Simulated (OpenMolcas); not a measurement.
# A workflow on H2O+ (SMILES [OH2+])

Wanted: the energy (UHF/3-21G), then a single-point energy (CASSCF(3,3)/3-21G), then the energy (CASPT2(3,3)/3-21G), then a single-point energy (SC-NEVPT2(3,3)/3-21G), then a single-point energy (MRCI(3,3)/3-21G) of H2O+. 

The results are computed with OpenMolcas 26.06.

**Experimental background.**

Rovibronic levels of the Ã⁺ state were measured by PFI-ZEKE photoelectron spectroscopy on a supersonic beam of water in rare gas [1]. Relative to the ground level of the cation, and with linear-molecule bending labels, the term values include 12493.9 ± 1.1 cm⁻¹ for an N = 1 level of Π(060), 13408.8 ± 1.1 cm⁻¹ for the 0₀₀ level of Σ(070) and 14334.4 ± 1.1 cm⁻¹ for the 1₁₁ level of Π(080), F₁ component [1]. These three agree within 1 cm⁻¹ with earlier experimental values tabulated in the same paper [1]. A level at 9920.5 ± 1.1 cm⁻¹ is assigned tentatively to 1₀₁ of Σ(030), from the only line observed and by analogy with Σ(070) [1]. All four levels contain several quanta of bending, so none of them gives the separation of the two potential minima; the matching calculation is one of rovibronic levels with Renner–Teller coupling, not a difference of static energies.

The geometry was retrieved by laser-induced electron diffraction (FT-LIED) on isolated molecules in a 3.2 µm laser field [2]. At 3.4 V/Å, Gaussian fits to the Fourier spectrum give an O–H distance of 1.24 ± 0.08 Å and an H–H distance of 2.04 ± 0.08 Å, from which the H–O–H angle is 111 ± 7° [2]. At 2.5, 3.1 and 3.8 V/Å the O–H distances are 1.14, 1.21 and 1.35 Å, with angles of 115, 117 and 109° [2]. The retrieved bond length rises with field, though the steps between neighbouring fields are comparable with the uncertainty quoted at 3.4 V/Å; the angles differ by little more than the uncertainty quoted at 3.4 V/Å. These are structures of the field-dressed cation: the usual field-free bond length is about 1.0 Å, so a calculation without the field should give a distinctly shorter bond.

Sources

[1] "High-resolution photoelectron-spectroscopic investigation of the H$_2$O$^+$ cation in its ${\mathrm {\tilde A^+}}$ electronic state" (2017, arXiv:1705.00974)
[2] "Imaging an isolated water molecule using a single electron wave packet" (2019, arXiv:1906.06998)

This is context; the session makes no direct comparison.

### 1 The structure to begin with

H2O+ has 3 atoms, charge +1, and is taken as a doublet. As SMILES, `[OH2+]`. The O1–H2 distance was set to 2.511 Å, away from the relaxed value. At this shape a bond of the SMILES string is far longer than usual.

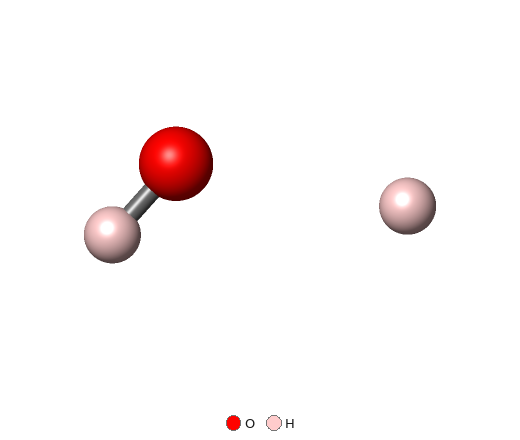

Viewed from a chosen angle; oxygen red, hydrogen pink.

### 2 The energy at UHF/3-21G (run 1)

Input file step1.inp:

```
* H2O Hartree-Fock
&GATEWAY
BasLib
$CurrDir
BasisSet
O.3-21G....
O1 -1.379364 -0.561401 -0.810200 angstrom
End of Basis
BasisSet
H.3-21G....
H2 0.490020 0.658280 0.340630 angstrom
H3 -1.353924 -1.560511 -0.911440 angstrom
End of Basis
&SEWARD
&SCF
UHF
Charge
1
Spin
2
Scramble
0.25
PrOrbitals
1 1
```

The basis set 3-21G is read from a file made from the Basis Set Exchange's data (not shown).

Started as:

```bash
$ export MOLCAS_MEM=1860
$ pymolcas step1.inp > step1.log
```

The program printed:

```text
--- Start Module: gateway ---
[...]
--- Stop Module: gateway /rc=_RC_ALL_IS_WELL_ ---
--- Start Module: seward ---
[...]
      Basis functions           13
--- Stop Module: seward /rc=_RC_ALL_IS_WELL_ ---
--- Start Module: scf ---
[...]
       Convergence after  20 Iterations
[...]
::    Total SCF energy                                -75.0679601612
[...]
      Total spin, S                                     0.9006000270
[...]
      Total electronic charge=    9.000000
      Total            charge=    1.000000
[...]
      Dipole Moment (debye):
      Origin of the operator (angstrom)=   -1.2733   -0.5491   -0.7515
                   X= -4.4132E-02               Y= -2.7100E+00               Z= -3.3576E-01           Total=  2.7311E+00
      Center of Charge (angstrom)
[...]
--- Stop Module: scf /rc=_RC_ALL_IS_WELL_ ---
[...]
```

Wall time 1.8 s (1 thread of Arm Neoverse V1, shared host); peak memory 0.37 GiB.

### 3 A single-point energy at CASSCF(3,3)/3-21G (run 2)

Input file step2.inp:

```
* H2O CASSCF
>>> EXPORT MOLCAS_PRINT=2

&GATEWAY
 BasLib=$CurrDir
 BasisSet
 O.3-21G....
 O1 -1.379364 -0.561401 -0.810200 angstrom
 End of Basis
 BasisSet
 H.3-21G....
 H2 0.490020 0.658280 0.340630 angstrom
 H3 -1.353924 -1.560511 -0.911440 angstrom
 End of Basis

&SEWARD

&RASSCF
 FileOrb=$CurrDir/step1.UnaOrb
 Spin=2
 Nactel=3 0 0
 Inactive=3
 Ras2=3
 OrbListing=Nothing
```

The basis set 3-21G is read from a file made from the Basis Set Exchange's data (not shown).

Started as:

```bash
$ export MOLCAS_MEM=1860
$ pymolcas step2.inp > step2.log
```

The program printed:

```text
--- Start Module: gateway ---
[...]
--- Stop Module: gateway /rc=_RC_ALL_IS_WELL_ ---
--- Start Module: seward ---
[...]
      Basis functions           13
--- Stop Module: seward /rc=_RC_ALL_IS_WELL_ ---
--- Start Module: rasscf ---
[...]
      Number of active orbitals                  3
[...]
      Spin quantum number                      0.5
[...]
      Active orbitals                            3
[...]
      Number of CSFs                             8
[...]
      Number of root(s) required                 1
[...]
      Convergence after 11 iterations
[...]
      printout of CI-coefficients larger than  0.05 for root  1
      energy=     -75.067104
      conf/sym  111     Coeff  Weight
             1  2u0  -0.77458 0.59997
             4  udu   0.36574 0.13377
             6  uud   0.21116 0.04459
             8  0u2  -0.47082 0.22167
      Natural orbitals and occupation numbers for root  1
      sym 1:   1.378296   1.000000   0.621704
      ************************************************************************************************************************
      *                                                    Final results                                                     *
[...]
::    RASSCF root number  1 Total energy:    -75.06710364
[...]
      Total electronic charge=    9.000000
      Total            charge=    1.000000
[...]
      Dipole Moment (debye):
      Origin of the operator (angstrom)=   -1.2733   -0.5491   -0.7515
                   X=  3.3073E-01               Y= -2.4664E+00               Z= -1.0510E-01           Total=  2.4907E+00
      Center of Charge (angstrom)
[...]
--- Stop Module: rasscf /rc=_RC_ALL_IS_WELL_ ---
[...]
```

Run time: 1.7 s. Hardware: 1 thread of Arm Neoverse V1, shared host; peak memory 0.37 GiB.

### 4 A single-point energy at CASPT2(3,3)/3-21G (run 3)

Input file step3.inp:

```
&gateway
  baslib
  $CurrDir
  basisset
  O.3-21G....
  O1 -1.379364 -0.561401 -0.810200 angstrom
  End of Basis
  basisset
  H.3-21G....
  H2 0.490020 0.658280 0.340630 angstrom
  H3 -1.353924 -1.560511 -0.911440 angstrom
  End of Basis

&seward

&rasscf
  fileorb
  $CurrDir/step2.RasOrb
  spin
  2
  nactel
  3 0 0
  inactive
  3
  ras2
  3
  orblisting
  Nothing

&caspt2
  imaginary
  0.1
  frozen
  1
```

The basis set 3-21G is read from a file made from the Basis Set Exchange's data (not shown).

Started as:

```bash
$ export MOLCAS_MEM=1860
$ pymolcas step3.inp > step3.log
```

The program printed:

```text
--- Start Module: gateway ---
[...]
--- Stop Module: gateway /rc=_RC_ALL_IS_WELL_ ---
[...]
      Basis functions           13
[...]
--- Start Module: rasscf ---
[...]
      Number of active orbitals                  3
[...]
      Spin quantum number                      0.5
[...]
      Active orbitals                            3
[...]
      Number of CSFs                             8
[...]
      Number of root(s) required                 1
[...]
      Convergence after  4 iterations
[...]
      printout of CI-coefficients larger than  0.05 for root  1
      energy=     -75.067104
      conf/sym  111     Coeff  Weight
             1  2u0  -0.77457 0.59997
             4  udu   0.36574 0.13377
             6  uud   0.21116 0.04459
             8  0u2  -0.47082 0.22168
      Natural orbitals and occupation numbers for root  1
      sym 1:   1.378289   1.000000   0.621711
      ************************************************************************************************************************
      *                                                    Final results                                                     *
[...]
::    RASSCF root number  1 Total energy:    -75.06710364
[...]
      Total electronic charge=    9.000000
      Total            charge=    1.000000
[...]
      Dipole Moment (debye):
      Origin of the operator (angstrom)=   -1.2733   -0.5491   -0.7515
                   X=  3.3070E-01               Y= -2.4664E+00               Z= -1.0512E-01           Total=  2.4907E+00
      Center of Charge (angstrom)
[...]
--- Stop Module: rasscf /rc=_RC_ALL_IS_WELL_ ---
--- Start Module: caspt2 ---
[...]
 ###    WARNING: User changed nr of frozen orbitals.                         ###
 ###############################################################################
[...]
      E2 (Variational):          -0.0692392566
      Total energy:             -75.1363428925
[...]
      Reference weight:           0.98202
[...]
::    CASPT2 Root  1     Total energy:    -75.13634289
[...]
--- Stop Module: caspt2 /rc=_RC_ALL_IS_WELL_ ---
[...]
```

It took 1.7 s on 1 thread of Arm Neoverse V1, shared host; peak memory 0.37 GiB.

### 5 A single-point energy at SC-NEVPT2(3,3)/3-21G (run 4)

Input file step4.inp:

```
* H2O NEVPT2

&gateway
 baslib
 $CurrDir
 basisset
 O.3-21G....
 O1 -1.379364 -0.561401 -0.810200 angstrom
 End of Basis
 basisset
 H.3-21G....
 H2 0.490020 0.658280 0.340630 angstrom
 H3 -1.353924 -1.560511 -0.911440 angstrom
 End of Basis

&seward

&rasscf
 fileorb
 $CurrDir/step2.RasOrb
 spin
 2
 nactel
 3 0 0
 inactive
 3
 ras2
 3
 orblisting
 Nothing

&caspt2
 sc-nevpt2
 frozen
 1
```

The basis set 3-21G is read from a file made from the Basis Set Exchange's data (not shown).

Started as:

```bash
$ export MOLCAS_MEM=1860
$ pymolcas step4.inp > step4.log
```

The program printed:

```text
--- Start Module: gateway ---
[...]
--- Stop Module: gateway /rc=_RC_ALL_IS_WELL_ ---
[...]
      Basis functions           13
[...]
--- Start Module: rasscf ---
[...]
      Number of active orbitals                  3
[...]
      Spin quantum number                      0.5
[...]
      Active orbitals                            3
[...]
      Number of CSFs                             8
[...]
      Number of root(s) required                 1
[...]
      Convergence after  4 iterations
[...]
      printout of CI-coefficients larger than  0.05 for root  1
      energy=     -75.067104
      conf/sym  111     Coeff  Weight
             1  2u0  -0.77457 0.59997
             4  udu   0.36574 0.13377
             6  uud   0.21116 0.04459
             8  0u2  -0.47082 0.22168
      Natural orbitals and occupation numbers for root  1
      sym 1:   1.378289   1.000000   0.621711
      ************************************************************************************************************************
      *                                                    Final results                                                     *
[...]
::    RASSCF root number  1 Total energy:    -75.06710364
[...]
      Total electronic charge=    9.000000
      Total            charge=    1.000000
[...]
      Dipole Moment (debye):
      Origin of the operator (angstrom)=   -1.2733   -0.5491   -0.7515
                   X=  3.3070E-01               Y= -2.4664E+00               Z= -1.0512E-01           Total=  2.4907E+00
      Center of Charge (angstrom)
[...]
--- Stop Module: rasscf /rc=_RC_ALL_IS_WELL_ ---
--- Start Module: caspt2 ---
[...]
 ###    WARNING: User changed nr of frozen orbitals.                         ###
 ###############################################################################
[...]
      E2 (Variational):          -0.0670412071
[...]
      E2 (Variational):          -0.0669259402
      Total energy:             -75.1340295762
[...]
      Reference weight:           0.98318
[...]
::    SC-NEVPT2 Root  1     Total energy:    -75.13402958
[...]
--- Stop Module: caspt2 /rc=_RC_ALL_IS_WELL_ ---
[...]
```

It took 1.7 s on 1 thread of Arm Neoverse V1, shared host; peak memory 0.37 GiB.

### 6 The energy at MRCI(3,3)/3-21G (run 5)

Input file step5.input:

```
&GATEWAY
  BASLIB=$CurrDir
  BASISSET
  O.3-21G....
  O1 -1.379364 -0.561401 -0.810200 angstrom
  End of Basis
  BASISSET
  H.3-21G....
  H2 0.490020 0.658280 0.340630 angstrom
  H3 -1.353924 -1.560511 -0.911440 angstrom
  End of Basis

&SEWARD

&RASSCF
  FILEORB=$CurrDir/step2.RasOrb
  SPIN=2
  NACTEL=3 0 0
  INACTIVE=3
  RAS2=3
  ORBLISTING=Nothing

&MOTRA
  LUMORB
  FROZEN=1

&GUGA
  ELECTRONS=7
  SPIN=2
  INACTIVE=2
  ACTIVE=3
  CIALL=1

&MRCI
  SDCI
```

The basis set 3-21G is read from a file made from the Basis Set Exchange's data (not shown).

Started as:

```bash
$ export MOLCAS_MEM=1860
$ pymolcas step5.input > step5.log
```

The program printed:

```text
--- Start Module: gateway ---
[...]
--- Stop Module: gateway /rc=_RC_ALL_IS_WELL_ ---
[...]
      Basis functions           13
[...]
      Number of active orbitals                  3
[...]
      Spin quantum number                      0.5
[...]
      Active orbitals                            3
[...]
      Number of CSFs                             8
[...]
      Number of root(s) required                 1
[...]
      Convergence after  4 iterations
[...]
      printout of CI-coefficients larger than  0.05 for root  1
      energy=     -75.067104
      conf/sym  111     Coeff  Weight
             1  2u0  -0.77457 0.59997
             4  udu   0.36574 0.13377
             6  uud   0.21116 0.04459
             8  0u2  -0.47082 0.22168
      Natural orbitals and occupation numbers for root  1
      sym 1:   1.378289   1.000000   0.621711
      ************************************************************************************************************************
      *                                                    Final results                                                     *
[...]
::    RASSCF root number  1 Total energy:    -75.06710364
[...]
      Dipole Moment (debye):
      Origin of the operator (angstrom)=   -1.2733   -0.5491   -0.7515
                   X=  3.3070E-01               Y= -2.4664E+00               Z= -1.0512E-01           Total=  2.4907E+00
      Center of Charge (angstrom)
[...]
      *** WARNING: Default frozen orbitals is overwritten by user input.
      *** Default values:   1
[...]
--- Start Module: guga ---
[...]
--- Stop Module: guga /rc=_RC_ALL_IS_WELL_ ---
--- Start Module: mrci ---
[...]
       (But an ACPF correction will be computed)
       USE THE DEFAULT ACPF G-VALUE GFAC=  0.28571428571428570
[...]
                      CI ENERGY:   -75.14597845
[...]
                ACPF CORRECTION:    -0.00159110
[...]
      Total electronic charge=    9.000000
      Total            charge=    1.000000
[...]
     ACPF CORRECTION:     -0.00159110
[...]
  CI State   1     Total energy:    -75.14597845     QDav:     -0.00224566     QACPF:     -0.00159110
[...]
--- Stop Module: mrci /rc=_RC_ALL_IS_WELL_ ---
[...]
```

Run time: 1.8 s. Hardware: 1 thread of Arm Neoverse V1, shared host; peak memory 0.37 GiB.

### 7 Outcome

| quantity | value |
| --- | --- |
| run 1, UHF/3-21G: total energy | -75.06796 Eh |
| run 1, UHF/3-21G: HOMO energy (highest over α and β) | -18.63 eV |
| run 1, UHF/3-21G: LUMO energy (lowest over α and β) | -8.99 eV |
| run 1, UHF/3-21G: ⟨S²⟩ | 1.712 |
| run 2, CASSCF(3,3)/3-21G: total energy | -75.06710 Eh |
| run 3, CASPT2(3,3)/3-21G: total energy | -75.13634 Eh |
| run 4, SC-NEVPT2(3,3)/3-21G: total energy | -75.13403 Eh |
| run 5, MRCI(3,3)/3-21G: total energy | -75.14598 Eh |

⟨S²⟩ (run 1, UHF/3-21G) is 1.71 where a pure doublet has 0.75: the reference is spin-contaminated. Mulliken charges (run 1, UHF/3-21G) run from +0.04 on H2 to +0.59 on H3. Mulliken charges (run 2, CASSCF(3,3)/3-21G) run from +0.08 on H2 to +0.59 on H3; they depend strongly on the basis. Mulliken charges (run 4, SC-NEVPT2(3,3)/3-21G) of the CASSCF density run from +0.08 on H2 to +0.59 on H3. Mulliken charges (run 5, MRCI(3,3)/3-21G) of the CASSCF density run from +0.08 on H2 to +0.59 on H3; they depend strongly on the basis.
